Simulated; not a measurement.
# How the atoms sit in Eu₂In

Eu₂In, orthorhombic, space group Pnma (No. 62); a = 6.957 Å, b = 5.398 Å and c = 9.938 Å. Cell and atoms were relaxed with PBEsol.

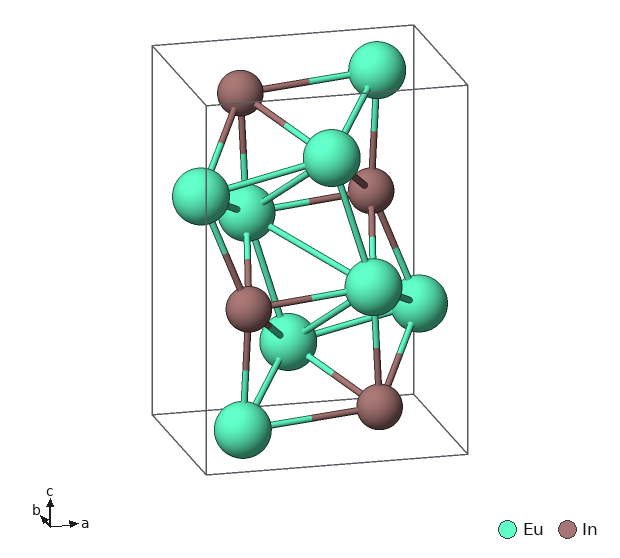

The frame is the conventional cell.

Each Eu has eight Eu and five In neighbours, 3.24–4.04 Å away. Around each In lie ten Eu, seven at 3.24–3.39 Å and three at 3.65–3.71 Å.

With 4 formula units in a cell of 373.2 Å³ the density is 7.45 g/cm³.

The run (cell relaxation, PBEsol, spin-polarised, Eu2In, 12 atoms, k-mesh 4×6×4, cutoff 420 eV) took 18 min on 4 threads of Arm Neoverse V2, shared host.
